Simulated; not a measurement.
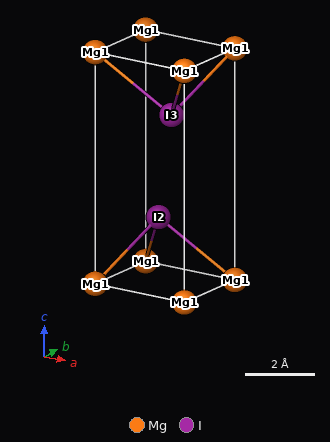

Figure 1. The structure as given in the input (ball-and-stick view of the cell of the calculation, seen slightly off an axis; atoms are numbered from 1 in the order of the input). Near neighbours in the crystal (not all of them lie inside the picture): Mg has 6 I at 2.94 Å; I has 3 Mg at 2.94 Å.

**Single-point calculation, with input and output: MgI$_{2}$**

The run: single-point calculation of MgI$_{2}$ (P-3m1, 3 atoms in the cell). Method and program: DFT PBEsol, scalar-relativistic, plane waves, PAW; levels and slopes on a dense k mesh at the converged density, no spin polarisation.

The structure derives from an entry of the Crystallography Open Database. Figures and captions count atoms from 1; the log counts them from 0 in places.

**Input file**
```yaml
crystal:
  lattice:
    - [4.14, 0.0, 0.0]
    - [-2.07, 3.58534517, 0.0]
    - [0.0, 0.0, 6.88]
  atoms:
    - { symbol: Mg, position: [0.0, 0.0, 0.0] }
    - { symbol: I, position: [0.33333333, 0.66666667, 0.25] }
    - { symbol: I, position: [0.66666667, 0.33333333, 0.75] }
basis:
  ecutwfc: 420
kpoints:
  mp_grid: { grid: [12, 12, 6] }
hamiltonian:
  xc: pbesol
scf:
  occupations: { method: gaussian, width: 0.05 }
output:
  forces: true
  eigenvalues: true
  eigenstates:
    nscf_kmesh: { grid: [24, 24, 14] }
    top_band: c6
    de_dk: true
    localisation: true
  stress: true
checkpoint:
  write: ck
  compress: false
  write_wavefunctions: false
  write_every: 100000
```

Run as:
```bash
dft run input.yaml --threads 1 --pin off --max-ram 3072MiB --backend cpu --events-out ev --progress --plain --runs-dir out
```

**What the program printed**
```
Engine: dft, aarch64-unknown-linux-gnu
Pseudopotentials: kind: paw
Pseudopotential: Mg, paw, valence charge 10, recommended cutoff 420 eV (normal), Mg.paw
Pseudopotential: I, paw, valence charge 17, recommended cutoff 420 eV (normal), I.paw
Functional definition: PBEsol
  exchange = pbesol_x
  correlation = pbesol_c
Crystal: 3 atoms, lattice volume = 102.122 Å³
Basis set: ecut = 420 eV, 1979 PW (Γ), exchange–correlation on 60×60×96 points (8 copies of the dense FFT grid, shifted against one another)
Bands: 27, of which v1, the nominal top of the filled ones, is band 22 counted from 1 (21 counted from 0)
Symmetry: 12 space group operations
Space group: P-3m1 (ITA 164), of the structure as read, at distance tolerance 4.7e-5 Å
k-points: 100 of 864
Non-local potential: Mg, projectors of the file, l = 0: 3, l = 1: 2, l = 2: 1
Non-local potential: I, projectors of the file, l = 0: 2, l = 1: 2, l = 2: 2, l = 3: 2
PAW form: soft (Blöchl's): semilocal exchange-correlation on the pseudo side does not see the compensation charge
PAW frozen core: Mg, regenerated for the run's functional, and the local potential with it (the file was generated under x = pbe(κ = 0.804, μ = 0.2195149727645171), c = pbe(β = 0.06672455060314922))
PAW frozen core: I, regenerated for the run's functional, and the local potential with it (the file was generated under x = pbe(κ = 0.804, μ = 0.2195149727645171), c = pbe(β = 0.06672455060314922))
PAW one-centre angular grid: Mg, 110 points (default); XC on 64 Gauss nodes
PAW one-centre angular grid: I, 590 points (default); XC on 64 Gauss nodes
Initial density: superposition of atomic densities (neutral atoms: chi_scale 0, normalization atom), corrected by the library's trained network
Initial wavefunctions: pseudopotential atomic-orbital guess
Functional: x = pbesol(κ = 0.804, μ = 0.12345679012345678), c = pbesol(β = 0.046)
SCF iter   1: F=—  HF=-16779.811297 eV  |F-HF|=—  |Δ(HF+E_count)|=         —  Δρ=1.97e-3  dr2=2.81e-3  ethr=1.77e-3  ⟨swp⟩=7.7  Hψ=13335  notcnv=0
preconditioner: auto → Resta (q_TF=auto, 2.371 Å⁻¹)  ε∞=3.1  [insulator: Δε(μ)=3.393 eV  Ē_g=10.063 eV  σ=0.050 eV  W_gap=1.00  n_scr=22 (ndim 8)  ℏωp=14.7 eV  f_vac=0.077  D(μ)=0.00/eV (n_scr^D=0)  ε∞_Penn≈3.1]
SCF iter   2: F=—  HF=-16779.809490 eV  |F-HF|=—  |Δ(HF+E_count)|=   1.81e-3  Δρ=1.15e-3  dr2=1.38e-3  ethr=6.39e-6  ⟨swp⟩=2.2  Hψ=4617  notcnv=0  defer=6
SCF iter   3: F=—  HF=-16779.809676 eV  |F-HF|=—  |Δ(HF+E_count)|=   1.86e-4  Δρ=4.85e-4  dr2=5.04e-4  ethr=3.13e-6  ⟨swp⟩=2.1  Hψ=4747  notcnv=0  defer=6
SCF iter   4: F=—  HF=-16779.809436 eV  |F-HF|=—  |Δ(HF+E_count)|=   2.40e-4  Δρ=1.80e-4  dr2=5.18e-5  ethr=1.15e-6  ⟨swp⟩=3.0  Hψ=4596  notcnv=0  defer=6
SCF iter   5: F=—  HF=-16779.809417 eV  |F-HF|=—  |Δ(HF+E_count)|=   1.89e-5  Δρ=4.43e-5  dr2=3.56e-6  ethr=1.18e-7  ⟨swp⟩=2.2  Hψ=4720  notcnv=0  defer=6
SCF iter   6: F=—  HF=-16779.809415 eV  |F-HF|=—  |Δ(HF+E_count)|=   1.70e-6  Δρ=1.19e-5  dr2=2.91e-7  ethr=8.09e-9  ⟨swp⟩=3.0  Hψ=4400  notcnv=0  defer=6
SCF iter   7: F=—  HF=-16779.809415 eV  |F-HF|=—  |Δ(HF+E_count)|=   2.73e-8  Δρ=3.05e-6  dr2=2.73e-8  ethr=6.61e-10  ⟨swp⟩=2.2  Hψ=4720  notcnv=0  defer=6
SCF iter   8: F=—  HF=-16779.809415 eV  |F-HF|=—  |Δ(HF+E_count)|=  3.31e-10  Δρ=1.27e-6  dr2=4.42e-9  ethr=6.21e-11  ⟨swp⟩=2.0  Hψ=3043  notcnv=0  defer=6
SCF iter   9: F=—  HF=-16779.809415 eV  |F-HF|=—  |Δ(HF+E_count)|=  7.28e-10  Δρ=3.18e-7  dr2=2.43e-10  ethr=1.00e-11  ⟨swp⟩=2.6  Hψ=4213  notcnv=0  defer=6
SCF iter  10: F=-16779.809415 eV  HF=-16779.809415 eV  |F-HF|=7.28e-12  |Δ(HF+E_count)|=  6.91e-11  Δρ=1.90e-8  dr2=1.32e-12  ethr=1.00e-12  ⟨swp⟩=9.8  Hψ=16405  notcnv=0
SCF 1 converged in 10 iterations: F = -16779.809415 eV  dr2 = 1.32e-12
  greatest PAW one-centre occupation: 1.000 electrons in one spin orbital (limit 2), on the Mg atom at site 0 (counted from 0), in its partial waves of l = 0
```

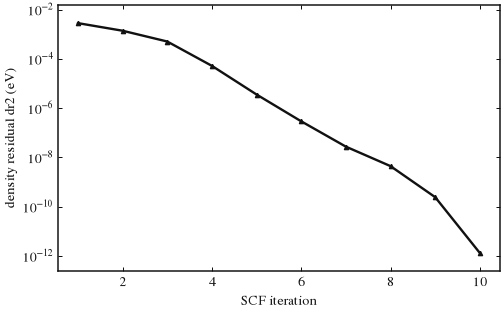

Figure 2. Convergence of the self-consistent field: density residual dr2 against the SCF iteration. The residual falls at every step.

```
NSCF: frozen V_eff on 776 k-points
SCF converged after 10 iterations
Free energy (F): -16779.809415 eV
Harris-Foulkes:  -16779.809415 eV  (|F-HF|=7.28e-12)
Internal energy: -16779.809415 eV  (E = F + TS)
E sigma→0 (E₀):  -16779.809415 eV
Fermi energy:    6.573502 eV
--- Per-component energies (eV) ---
  E_band       = -1123.495255
  E_kinetic    = 454.104396
  E_local      = -5736.503791  (includes V_loc(G=0)·N_el)
  E_nonlocal   = -81.246788
  E_hartree    = 2698.466771
  E_xc         = -282.725299
  E_vxc        = -293.700176  (∫ρ·V_xc dr)
  E_paw        = -9755.535100  (= ΣΔE_a)
  E_vpaw       = -863.082460  (= ΣTr[D̂ρ^β])
  E_aug_tail   = 0.000030  (compensation charges beyond the density's cutoff)
  E_ewald      = -4077.252781
  E_core_change = 0.883146  (= ΣΔE_core)
  E_smearing   = -0.000000  (= −TS)
  E_closure    = 0.000000  (closes the sum)
  Σ components = -16779.809415   (vs F -16779.809415, Δ=0.00e0)
--- Forces (eV/Å), atoms counted from 1 ---
  atom   1  Mg     0.00000000     0.00000000     0.00000000
  atom   2  I     -0.00000000     0.00000000    -0.29452437
  atom   3  I      0.00000000    -0.00000000     0.29452437
  max |Σ_I F_I| component: 1.16e-18 eV/Å
--- Stress (GPa, compression-positive) ---
       -0.665870       0.000000      -0.000000
        0.000000      -0.665870       0.000000
       -0.000000      -0.000000      -1.111422
  P = ⅓ Tr σ = -0.8144 GPa (-8.144 kbar)
--- Band table (eV; the first three rows and the last of 100) ---
  k-point 0: bands = ["-70.0202", "-38.7326", "-38.7326", "-38.7324", "-38.7324", "-38.7276", "-38.7276", "-38.7271", "-38.7271", "-38.7247", "-38.7245", "-36.9601", "-36.9601", "-36.9568", "-7.2044", "-6.5243", "1.2428", "4.5009", "4.5009", "4.8456", "4.8698", "4.8698", "8.3879", "9.6086", "11.6441", "11.6441", "12.2401"]
  k-point 1: bands = ["-70.0202", "-38.7326", "-38.7326", "-38.7324", "-38.7324", "-38.7275", "-38.7275", "-38.7272", "-38.7272", "-38.7247", "-38.7245", "-36.9601", "-36.9601", "-36.9568", "-7.1709", "-6.5702", "1.3989", "4.4833", "4.5223", "4.5223", "4.8473", "4.8473", "8.6932", "9.6342", "11.5870", "11.5870", "12.2976"]
  k-point 2: bands = ["-70.0202", "-38.7327", "-38.7327", "-38.7323", "-38.7323", "-38.7275", "-38.7275", "-38.7272", "-38.7272", "-38.7246", "-38.7245", "-36.9601", "-36.9601", "-36.9568", "-7.0832", "-6.6824", "1.8146", "3.7439", "4.5782", "4.5782", "4.7893", "4.7893", "9.2276", "9.6781", "11.4889", "11.4889", "12.4427"]
  k-point 99: bands = ["-70.0201", "-38.7322", "-38.7320", "-38.7320", "-38.7320", "-38.7276", "-38.7276", "-38.7275", "-38.7274", "-38.7240", "-38.7240", "-36.9610", "-36.9610", "-36.9563", "-6.3225", "-6.3225", "1.8004", "2.1089", "2.1089", "2.6054", "4.3113", "4.3113", "9.5414", "10.3748", "10.3748", "11.9857", "13.1716"]
--- Fermi surface from the table of eigenstates not read: on its mesh, or on one of the eight of every second point, the electrons fill whole bands (an insulator's do; a metal wants a denser output.eigenstates.nscf_kmesh) ---
```

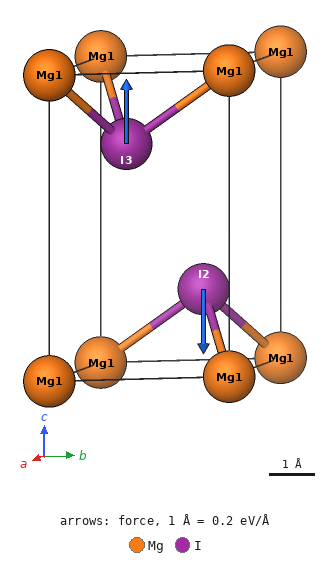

Figure 3. Forces on the atoms as blue arrows (ball-and-stick view of the cell of the calculation, seen slightly off an axis; atoms are numbered from 1 in the order of the input). The largest act on I2, I3 (0.29 eV/Å). The geometry is not a stationary point of this energy.

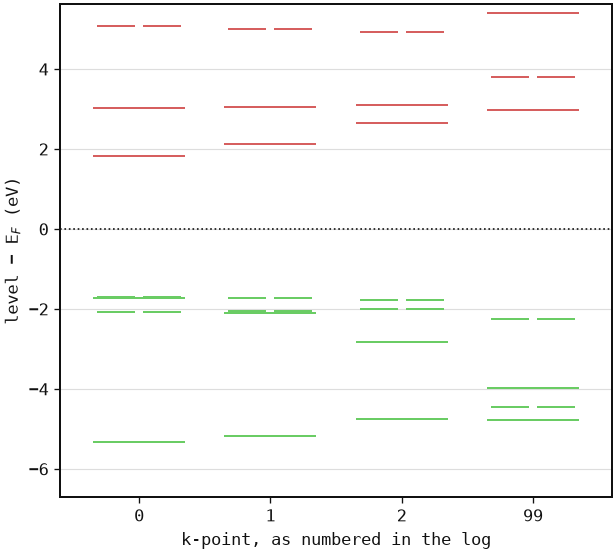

Figure 4. Kohn–Sham levels near the Fermi level (dotted) at the few k-points that the log prints; levels within 0.02 eV of each other stand side by side. Among these points the highest filled and lowest empty levels are 3.52 eV apart; the gap on the full mesh, 3.41 eV, has an edge at a point that isn't printed.

**Summary**

- outcome: converged
- space group (tolerance 0.01 Å): P-3m1 (164)
- electrons treated: 44
- free energy: −16779.8094 eV
- Fermi energy: 6.574 eV
- gap on the k-point mesh: 3.41 eV
- pressure: −0.81 GPa
- largest force (length of the vector): 0.295 eV/Å
- hardware: 1 thread of Arm Neoverse V2, 24 GiB of memory available, shared host
- wall time: 81 s
- peak memory: 1.1 GiB
